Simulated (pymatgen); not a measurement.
# ZnCo₂O₄: X-ray and neutron lines compared

ZnCo₂O₄ in the tetragonal space group I4₁/amd, with a = 5.701 Å and c = 8.077 Å (computed by DFT). The two patterns below are simulations from the same structure, for Mo Kα radiation (0.7107 Å) and neutrons of 2.41 Å (without magnetic scattering). The axis Q = 4π sin θ/λ doesn’t depend on the wavelength, so lines of the same planes stand at the same place.

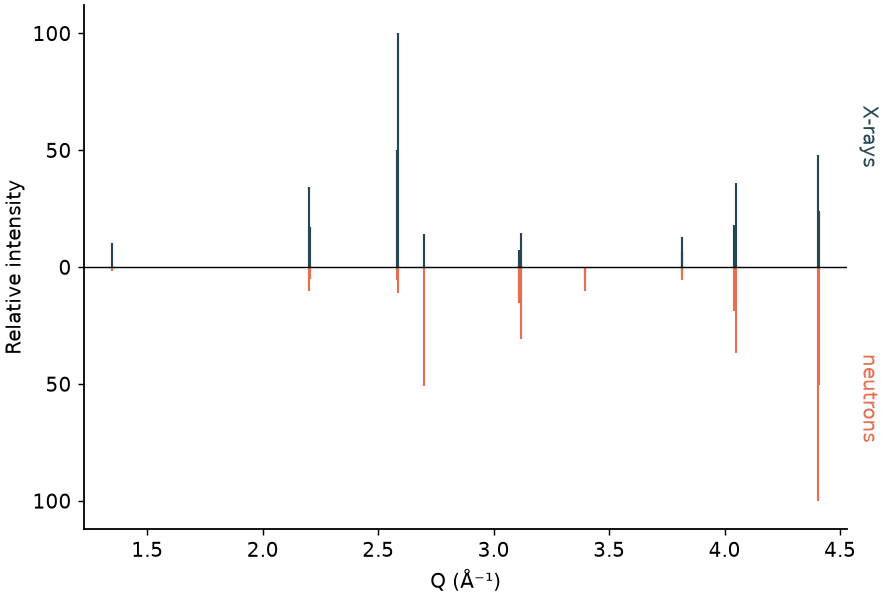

In the range that both cover, (211) (d = 2.431 Å) is the strongest line with X-rays and (224) (d = 1.427 Å) with neutrons. (224) goes from 48 % with X-rays to 100 % with neutrons. (211) goes from 100 % with X-rays to 11 % with neutrons. X-rays scatter from electrons, so Zn with 30 of them outweighs O with 8, and the atoms' scattering falls off towards high Q. Neutrons scatter from nuclei, without such a fall-off, and with scattering lengths that have nothing to do with the number of electrons: 5.7 fm for Zn, 2.5 fm for Co and 5.8 fm for O. Both patterns are scaled to their strongest line in the range shown; lines under about 1 % are missing. The run says nothing on whether this crystal structure is the stable one.

Run times and hardware (pymatgen, ZnCo2O4), all on 1 thread of Arm Neoverse V2, shared host:

| run | wall time |
| --- | --- |
| X-ray powder pattern | 1.4 s |
| neutron powder pattern | 1.2 s |
